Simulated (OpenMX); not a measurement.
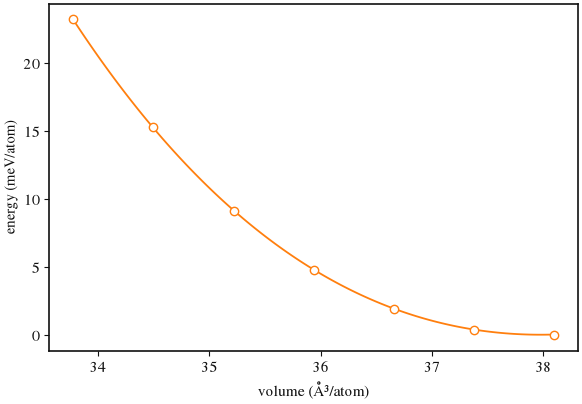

The plot gives the computed energy against volume.

Calculation (OpenMX 3.8.5): DFT in numerical atomic orbitals with pseudopotentials, no spin polarisation; energies at scaled volumes of the given cell, shape and fractions fixed, counted from the fit's minimum, third-order Birch-Murnaghan fit. Level: PBE.

Question: For which of these solids was it computed?
A. Ir, Fm-3m (No. 225)
B. KBr, Fm-3m (No. 225)
C. CsSnI₃, Pm-3m (No. 221)
D. ZrC, Fm-3m (No. 225)

Answer: B, KBr: energy from 0.01 meV/atom to 23.22 meV/atom, V0 37.97 Å³/atom, B0 12.5 GPa. The others give: ZrC, energy from 0.01 meV/atom to 33.81 meV/atom, V0 13.2 Å³/atom, B0 219 GPa; CsSnI₃, energy from 0.00 meV/atom to 27.55 meV/atom, V0 49.84 Å³/atom, B0 14.9 GPa; Ir, energy from 0 meV/atom to 179 meV/atom, V0 14.6 Å³/atom, B0 365 GPa.

For CsSnI₃, limits of the calculation: few d functions beyond semicore.

For KBr, limits of the calculation: the fit and the printed pressures don't fully agree, or the minimum lies near the end of the range.

Time and hardware: 28 of the runs behind this (PBE single point) took 76 s to 4.8 min of wall time each (median 2 min), on one thread of various Arm Neoverse and Intel Xeon processors. Launch command of the longest: `openmx Ir.dat -nt 1 > Ir.std`. The hosts were shared, so the times are rough.
